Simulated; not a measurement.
# The energy per atom of CsSi (I4_1/acd)

Wanted: CsSi (I4_1/acd) at rest, in the settings of the defect cells.

Method: plane-wave PAW DFT, r2SCAN; relaxation of a reference phase for chemical potentials; PAW set soft_1.

**1. Starting point**

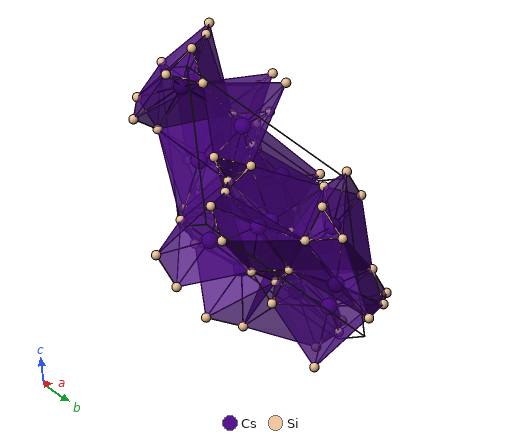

The starting structure, seen slightly off an axis (caesium purple, silicon light orange). Some periodic images of atoms are drawn too.

**2. Reference phase**

Cell and atoms are relaxed together, until forces and stress fall under their thresholds.

r2scan/input.yaml reads:

```yaml
crystal:
  lattice:
    - [-5.7102127, 5.7102127, 9.3004482]
    - [5.7102127, -5.7102127, 9.3004482]
    - [5.7102127, 5.7102127, -9.3004482]
  atoms:
    - { symbol: Cs, position: [0.76598511, 0.375, 0.89098511] }
    - { symbol: Cs, position: [0.48401489, 0.875, 0.10901489] }
    - { symbol: Cs, position: [0.125, 0.73401489, 0.10901489] }
    - { symbol: Cs, position: [0.625, 0.01598511, 0.89098511] }
    - { symbol: Cs, position: [0.125, 0.23401489, 0.60901489] }
    - { symbol: Cs, position: [0.625, 0.51598511, 0.39098511] }
    - { symbol: Cs, position: [0.26598511, 0.375, 0.39098511] }
    - { symbol: Cs, position: [0.98401489, 0.875, 0.60901489] }
    - { symbol: Cs, position: [0.87038228, 0.87038228, 0.24076456] }
    - { symbol: Cs, position: [0.62961772, 0.62961772, 0.75923544] }
    - { symbol: Cs, position: [0.37961772, 0.12038228, 0.5] }
    - { symbol: Cs, position: [0.62038228, 0.87961772, 0.5] }
    - { symbol: Cs, position: [0.87961772, 0.37961772, 0.25923544] }
    - { symbol: Cs, position: [0.12038228, 0.62038228, 0.74076456] }
    - { symbol: Cs, position: [0.37038228, 0.12961772, 0.0] }
    - { symbol: Cs, position: [0.12961772, 0.37038228, 0.0] }
    - { symbol: Si, position: [0.95615389, 0.10206156, 0.96661605] }
    - { symbol: Si, position: [0.13544551, 0.98953784, 0.03338395] }
    - { symbol: Si, position: [0.29384611, 0.76046216, 0.64590767] }
    - { symbol: Si, position: [0.11455449, 0.64793844, 0.35409233] }
    - { symbol: Si, position: [0.39793844, 0.54384611, 0.03338395] }
    - { symbol: Si, position: [0.51046216, 0.36455449, 0.96661605] }
    - { symbol: Si, position: [0.73953784, 0.20615389, 0.35409233] }
    - { symbol: Si, position: [0.85206156, 0.38544551, 0.64590767] }
    - { symbol: Si, position: [0.79384611, 0.14793844, 0.53338395] }
    - { symbol: Si, position: [0.61455449, 0.26046216, 0.46661605] }
    - { symbol: Si, position: [0.45615389, 0.48953784, 0.85409233] }
    - { symbol: Si, position: [0.63544551, 0.60206156, 0.14590767] }
    - { symbol: Si, position: [0.35206156, 0.70615389, 0.46661605] }
    - { symbol: Si, position: [0.23953784, 0.88544551, 0.53338395] }
    - { symbol: Si, position: [0.01046216, 0.04384611, 0.14590767] }
    - { symbol: Si, position: [0.89793844, 0.86455449, 0.85409233] }
basis:
  ecutwfc: 500
  xc_grid: 2
hamiltonian:
  xc: r2scan
  pseudopotentials: { kind: paw, paw: { folder: soft_1 } }
kpoints:
  mp_grid: { grid: [4, 4, 4] }
scf:
  occupations: { method: fermi_dirac, width: 0.01 }
  max_iter: 150
output:
  forces: true
  stress: true
relax:
  f_tol: 0.01
  max_steps: 60
  cell: {}
checkpoint:
  write: "../r2scan.run"
  compress: false
  write_wavefunctions: false
  write_every: 100000
```

On the command line:

```sh
dft run input.yaml --threads 4 --pin off --max-ram 6594MiB --backend cpu --events-out ev --progress --plain --runs-dir out
```

Numbers of over 12 decimals in the logs are rounded to 6 here.

Output:

```text
[... repeated set-up lines and file paths are left out, and long positions are rounded to six places ...]
Engine: dft, x86_64-unknown-linux-gnu
Pseudopotentials: kind: paw
Pseudopotential: Cs, paw, valence charge 9, recommended cutoff 500 eV (meta_gga), soft_1/Cs.paw
Pseudopotential: Si, paw, valence charge 4, recommended cutoff 500 eV (meta_gga), soft_1/Si.paw
Functional definition: r2SCAN
  parameter k0 = 0.174
  parameter k1 = 0.065
  parameter a1 = 4.9479
  exchange = r2scan_x(k0 = k0, k1 = k1, a1 = a1)
  correlation = r2scan_c
Crystal: 32 atoms, lattice volume = 1213.021 Å³
Basis set: ecut = 500 eV, 30737 PW (Γ), exchange–correlation on 180×180×180 points (8 copies of the dense FFT grid, shifted against one another)
Bands: 136, of which v1, the nominal top of the filled ones, is band 104 counted from 1 (103 counted from 0)
Symmetry: 16 space group operations
Space group: I41/acd (ITA 142), of the structure as read, at distance tolerance 1.1e-4 Å
k-points: 13 of 64
Non-local potential: Cs, projectors of the file, l = 0: 3, l = 1: 2, l = 2: 2, l = 3: 2
Non-local potential: Si, projectors of the file, l = 0: 2, l = 1: 2, l = 2: 1
PAW form: soft (Blöchl's): semilocal exchange-correlation on the pseudo side does not see the compensation charge
PAW frozen core: Cs, regenerated for the run's functional (the file was generated under x = pbe(κ = 0.804, μ = 0.219515), c = pbe(β = 0.066725))
PAW frozen core: Si, regenerated for the run's functional (the file was generated under x = pbe(κ = 0.804, μ = 0.219515), c = pbe(β = 0.066725))
PAW one-centre angular grid: Cs, 302 points (default); XC on 160 Gauss nodes
PAW one-centre angular grid: Si, 302 points (default); XC on 160 Gauss nodes
Initial density: superposition of atomic densities (chi_scale 0.1, normalization cell, long waves kept (reshape's long-wave potential 0.01 eV rms))
Initial wavefunctions: pseudopotential atomic-orbital guess
Functional: x = r2scan, c = r2scan; τ floored in thin density (d = 2e-4 eV/Å³)
SCF iter   1: F=—  HF=-101207.370771 eV  |F-HF|=—  |Δ(HF+E_count)|=         —  Δρ=1.71e-2  dr2=6.83e0  dr2_τ=1.35e-1  ethr=3.10e-3  ⟨swp⟩=9.5  Hψ=9680  notcnv=0  defer=115
preconditioner: auto → Resta (q_TF=auto, 2.034 Å⁻¹)  ε∞=3.2  [insulator: Δε(μ)=1.759 eV  Ē_g=9.619 eV  σ=0.010 eV  W_gap=1.00  n_scr=170 (ndim 8)  ℏωp=14.1 eV  f_vac=0.001  D(μ)=0.00/eV (n_scr^D=0)  ε∞_Penn≈3.2]
SCF iter   2: F=—  HF=-101206.884897 eV  |F-HF|=—  |Δ(HF+E_count)|=   4.86e-1  Δρ=1.03e-2  dr2=1.91e0  dr2_τ=2.10e-2  ethr=3.10e-3  ⟨swp⟩=3.2  Hψ=2364  notcnv=0  defer=335
SCF iter   3: F=—  HF=-101206.838849 eV  |F-HF|=—  |Δ(HF+E_count)|=   4.60e-2  Δρ=1.79e-3  dr2=6.70e-2  dr2_τ=6.42e-4  ethr=9.16e-4  ⟨swp⟩=4.4  Hψ=2668  notcnv=0  defer=127
automatic band count: iteration 3 solves 120 bands in place of 136: the levels show a gap, and the empty bands left out lie too high to hold charge; the band table lists the bands solved (type scf.n_extra_bands for more)
SCF iter   4: F=—  HF=-101206.858077 eV  |F-HF|=—  |Δ(HF+E_count)|=   1.92e-2  Δρ=3.75e-4  dr2=5.31e-3  dr2_τ=3.77e-5  ethr=3.22e-5  ⟨swp⟩=4.5  Hψ=2935  notcnv=0  defer=127
SCF iter   5: F=—  HF=-101206.858673 eV  |F-HF|=—  |Δ(HF+E_count)|=   5.96e-4  Δρ=1.44e-4  dr2=8.96e-4  dr2_τ=9.29e-6  ethr=2.55e-6  ⟨swp⟩=3.8  Hψ=3074  notcnv=0  defer=127
SCF iter   6: F=—  HF=-101206.858599 eV  |F-HF|=—  |Δ(HF+E_count)|=   7.42e-5  Δρ=3.27e-5  dr2=3.48e-5  dr2_τ=2.20e-7  ethr=4.31e-7  ⟨swp⟩=2.0  Hψ=1901  notcnv=0  defer=127
SCF iter   7: F=—  HF=-101206.859029 eV  |F-HF|=—  |Δ(HF+E_count)|=   4.30e-4  Δρ=7.16e-6  dr2=1.04e-6  dr2_τ=2.62e-8  ethr=1.67e-8  ⟨swp⟩=2.5  Hψ=2749  notcnv=0  defer=126
SCF iter   8: F=-101206.859029 eV  HF=-101206.859029 eV  |F-HF|=1.17e-8  |Δ(HF+E_count)|=   3.93e-7  Δρ=1.07e-6  dr2=3.36e-8  dr2_τ=7.02e-10  ethr=4.81e-11  ⟨swp⟩=5.5  Hψ=5815  notcnv=0
SCF 1 converged in 8 iterations: F = -101206.859029 eV  dr2 = 3.36e-8
  greatest PAW one-centre occupation: 0.925 electrons in one spin orbital (limit 2), on the Cs atom at site 15 (counted from 0), in its partial waves of l = 0
relax step   1: F+E_penalty+E_count = -101206.85902943 eV  Δ(F+E_penalty+E_count) = +0.000e0 eV  max|allowed force component| = 3.265e-2 eV/Å  Δτ_max = 0.0000 Å  P = -0.029 GPa  Ω = 1213.021 Å³  (8 SCF iters, dr2 threshold 1.00e-7 eV, accepted)
[... the SCF cycles and remarks between the steps are left out from here to the last step ...]
relax step   2: F+E_penalty+E_count = -101206.86071810 eV  Δ(F+E_penalty+E_count) = -1.689e-3 eV  max|allowed force component| = 9.204e-3 eV/Å  Δτ_max = 0.0027 Å  P = -0.016 GPa  Ω = 1211.156 Å³  energy of the carried Pulay correction = +5.616e-5 eV  (5 SCF iters, dr2 threshold 6.66e-8 eV, accepted)
Initial wavefunctions: pseudopotential atomic-orbital guess (no wavefunctions were taken with the density)
iter 1 solved again at ethr=9.81e-7 eV; its pass at ethr=3.10e-3 eV (dr2=2.04e-3 eV) is discarded
SCF iter   1: F=—  HF=-101206.860232 eV  |F-HF|=—  |Δ(HF+E_count)|=         —  Δρ=1.65e-6  dr2=8.06e-8  dr2_τ=1.10e-9  ethr=9.81e-7  ⟨swp⟩=10.0  Hψ=16610  notcnv=0  defer=4
eigensolver tolerance schedule: the retry pair's looser diagonalisation over-reported the residual by 25301.21 of it (diagonalisation noise at an unbounded share of the residual, at the tolerance the schedule requests for it); [...]
SCF iter   2: F=—  HF=-101206.860665 eV  |F-HF|=—  |Δ(HF+E_count)|=   4.33e-4  Δρ=9.30e-7  dr2=3.57e-8  dr2_τ=7.22e-10  ethr=3.88e-11  ⟨swp⟩=4.0  Hψ=4982  notcnv=0  defer=1
SCF iter   3: F=—  HF=-101206.860665 eV  |F-HF|=—  |Δ(HF+E_count)|=   3.80e-9  Δρ=6.11e-7  dr2=1.14e-8  dr2_τ=7.06e-11  ethr=1.72e-11  ⟨swp⟩=2.0  Hψ=1924  notcnv=0  defer=1
SCF iter   4: F=—  HF=-101206.860665 eV  |F-HF|=—  |Δ(HF+E_count)|=   5.43e-9  Δρ=4.55e-7  dr2=1.10e-8  dr2_τ=9.05e-11  ethr=5.47e-12  ⟨swp⟩=3.0  Hψ=3148  notcnv=0  defer=1
SCF iter   5: F=—  HF=-101206.860665 eV  |F-HF|=—  |Δ(HF+E_count)|=   2.01e-9  Δρ=2.71e-7  dr2=3.65e-9  dr2_τ=8.65e-12  ethr=5.31e-12  ⟨swp⟩=1.4  Hψ=1741  notcnv=0  defer=1
SCF iter   6: F=—  HF=-101206.860665 eV  |F-HF|=—  |Δ(HF+E_count)|=  6.55e-10  Δρ=1.21e-7  dr2=5.77e-10  dr2_τ=2.37e-12  ethr=1.76e-12  ⟨swp⟩=2.0  Hψ=2037  notcnv=0  defer=1
SCF iter   7: F=-101206.860665 eV  HF=-101206.860665 eV  |F-HF|=1.46e-10  |Δ(HF+E_count)|=  1.31e-10  Δρ=5.94e-8  dr2=1.64e-10  dr2_τ=9.44e-13  ethr=1.00e-12  ⟨swp⟩=4.2  Hψ=5200  notcnv=0
SCF 3 converged in 7 iterations: F = -101206.860665 eV  dr2 = 1.64e-10
relax step   3: F+E_penalty+E_count = -101206.86066518 eV  Δ(F+E_penalty+E_count) = +5.292e-5 eV  max|allowed force component| = 9.209e-3 eV/Å  Δτ_max = 0.0000 Å  P = -0.016 GPa  Ω = 1211.156 Å³  stress off target by 3.39e-2 GPa  SCF on the basis re-selected at this cell (its energy is not comparable with the rows above)  (7 SCF iters)
basis re-selected at this cell: Δ(F+E_penalty+E_count) = +5.292e-5 eV, ΔP = +0.000 GPa vs the last step (what re-selecting the basis moved, of the pressure what is left beyond the Pulay correction that the steps carried, after the strain that the cell walked [...]
SCF converged after 7 iterations
Free energy (F): -101206.860665 eV
Harris-Foulkes:  -101206.860665 eV  (|F-HF|=1.46e-10)
Internal energy: -101206.860665 eV  (E = F + TS)
E sigma→0 (E₀):  -101206.860665 eV
Fermi energy:    5.958234 eV
--- Per-component energies (eV) ---
  E_band       = -836.400456
  E_kinetic    = 2939.022647
  E_local      = -4270.189903  (includes V_loc(G=0)·N_el)
  E_nonlocal   = 709.068954
  E_hartree    = 1481.403350
  E_xc         = -3536.903151
  E_vxc        = -3215.533062  (∫ρ·V_xc dr)
  E_paw        = -89672.548919  (= ΣΔE_a)
  E_vpaw       = -102.853430  (= ΣTr[D̂ρ^β])
  E_aug_tail   = 0.000144  (compensation charges beyond the density's cutoff)
  E_vtau       = 141.277394  (kinetic-family band-sum trace: ∫τ·v_τ [+ j·A + Jᵃ·Aᵃ] dr)
  E_ewald      = -8856.288939
  E_core_change = -0.424847  (= ΣΔE_core)
  E_smearing   = -0.000000  (= −TS)
  E_closure    = 0.000000  (closes the sum)
  Σ components = -101206.860665   (vs F -101206.860665, Δ=0.00e0)
--- Forces (eV/Å), atoms counted from 1 ---
  atom   1  Cs     0.00000000     0.00074650     0.00000000
  atom   2  Cs    -0.00000000    -0.00074650     0.00000000
  atom   3  Cs    -0.00074650     0.00000000     0.00000000
  atom   4  Cs     0.00074650     0.00000000    -0.00000000
  atom   5  Cs    -0.00074650     0.00000000     0.00000000
  atom   6  Cs     0.00074650    -0.00000000    -0.00000000
  atom   7  Cs    -0.00000000     0.00074650     0.00000000
  atom   8  Cs    -0.00000000    -0.00074650    -0.00000000
  atom   9  Cs     0.00034513     0.00034513     0.00000000
  atom  10  Cs    -0.00034513    -0.00034513     0.00000000
  atom  11  Cs     0.00034513    -0.00034513     0.00000000
  atom  12  Cs    -0.00034513     0.00034513    -0.00000000
  atom  13  Cs    -0.00034513    -0.00034513     0.00000000
  atom  14  Cs     0.00034513     0.00034513    -0.00000000
  atom  15  Cs    -0.00034513     0.00034513     0.00000000
  atom  16  Cs     0.00034513    -0.00034513     0.00000000
  atom  17  Si     0.00496541    -0.00920857    -0.00588709
  atom  18  Si    -0.00496541     0.00920857    -0.00588709
  atom  19  Si     0.00496541     0.00920857     0.00588709
  atom  20  Si    -0.00496541    -0.00920857     0.00588709
  atom  21  Si     0.00920857    -0.00496541     0.00588709
  atom  22  Si    -0.00920857     0.00496541     0.00588709
  atom  23  Si    -0.00920857    -0.00496541    -0.00588709
  atom  24  Si     0.00920857     0.00496541    -0.00588709
  atom  25  Si    -0.00496541     0.00920857     0.00588709
  atom  26  Si     0.00496541    -0.00920857     0.00588709
  atom  27  Si    -0.00496541    -0.00920857    -0.00588709
  atom  28  Si     0.00496541     0.00920857    -0.00588709
  atom  29  Si    -0.00920857     0.00496541    -0.00588709
  atom  30  Si     0.00920857    -0.00496541    -0.00588709
  atom  31  Si     0.00920857     0.00496541     0.00588709
  atom  32  Si    -0.00920857    -0.00496541     0.00588709
  max |Σ_I F_I| component: 3.47e-18 eV/Å
--- Stress (GPa, compression-positive) ---
       -0.006718      -0.000000      -0.000000
       -0.000000      -0.006718       0.000000
       -0.000000       0.000000      -0.033945
  P = ⅓ Tr σ = -0.0158 GPa (-0.158 kbar)
--- Relaxed structure (2 steps of the walk, 2 accepted, 1 SCFs on fresh bases) ---
  F+E_penalty+E_count = -101206.86066518 eV   max|allowed force component| = 9.209e-3 eV/Å   (the final SCF, on the basis selected at the relaxed cell)
  cell:  # Å, volume = 1211.1560 Å³
    - [-5.708595, 5.708595, 9.291411]
    - [5.708595, -5.708595, 9.291411]
    - [5.708595, 5.708595, -9.291411]
  atoms:
    - { symbol: Cs, position: [0.766007, 0.375, 0.891007] }
    - { symbol: Cs, position: [0.483993, 0.875, 0.108993] }
    - { symbol: Cs, position: [0.125000, 0.733993, 0.108993] }
    - { symbol: Cs, position: [0.625, 0.016007, 0.891007] }
    - { symbol: Cs, position: [0.125, 0.233993, 0.608993] }
    - { symbol: Cs, position: [0.625, 0.516007, 0.391007] }
    - { symbol: Cs, position: [0.266007, 0.375000, 0.391007] }
    - { symbol: Cs, position: [0.983993, 0.875000, 0.608993] }
    - { symbol: Cs, position: [0.870374, 0.870374, 0.240748] }
    - { symbol: Cs, position: [0.629626, 0.629626, 0.759252] }
    - { symbol: Cs, position: [0.379626, 0.120374, 0.500000] }
    - { symbol: Cs, position: [0.620374, 0.879626, 0.5] }
    - { symbol: Cs, position: [0.879626, 0.379626, 0.259252] }
    - { symbol: Cs, position: [0.120374, 0.620374, 0.740748] }
    - { symbol: Cs, position: [0.370374, 0.129626, 0.0] }
    - { symbol: Cs, position: [0.129626, 0.370374, 0.0] }
    - { symbol: Si, position: [0.955906, 0.102101, 0.966538] }
    - { symbol: Si, position: [0.135563, 0.989367, 0.033462] }
    - { symbol: Si, position: [0.294094, 0.760633, 0.646195] }
    - { symbol: Si, position: [0.114437, 0.647899, 0.353805] }
    - { symbol: Si, position: [0.397899, 0.544094, 0.033462] }
    - { symbol: Si, position: [0.510633, 0.364437, 0.966538] }
    - { symbol: Si, position: [0.739367, 0.205906, 0.353805] }
    - { symbol: Si, position: [0.852101, 0.385563, 0.646195] }
    - { symbol: Si, position: [0.794094, 0.147899, 0.533462] }
    - { symbol: Si, position: [0.614437, 0.260633, 0.466538] }
    - { symbol: Si, position: [0.455906, 0.489367, 0.853805] }
    - { symbol: Si, position: [0.635563, 0.602101, 0.146195] }
    - { symbol: Si, position: [0.352101, 0.705906, 0.466538] }
    - { symbol: Si, position: [0.239367, 0.885563, 0.533462] }
    - { symbol: Si, position: [0.010633, 0.044094, 0.146195] }
    - { symbol: Si, position: [0.897899, 0.864437, 0.853805] }
```

It took 3.8 min on 4 threads of Intel Xeon Platinum 8375C at 2.90GHz (Ice Lake), shared host; peak memory 6 GiB; 14 min of CPU time.

Little changed from the start: no atom moved by 0.005 Å and no cell edge by 0.1 %.

This step gave:

| Quantity | Value |
| --- | --- |
| energy per atom on the program's zero | -3162.7144 eV |

**3. Summary of results**

| Quantity | Value |
| --- | --- |
| formation energy from Cs (bcc) and Si (diamond) | -0.153 eV/atom |
| volume per atom, start and end | 37.91 and 37.85 Å³ |
| cell vectors at the end, lengths | 12.309, 12.309, 12.309 Å |

What this shows: The energy per atom is on the program's own zero and has a meaning only in differences between runs alike.

[Logs are printed without paths, hosts, clocks, repeated set-up lines and the standing remarks that a program may print on its own settings, such as how far it seeks lower states.]

[Elemental Th, Pa, Ac and Ra were run at their measured lattice, without relaxation.]

[Hosts, paths, dates, database ids (printed as entryN), source tags and the programs' standing remarks are cut or masked in the printed files.]
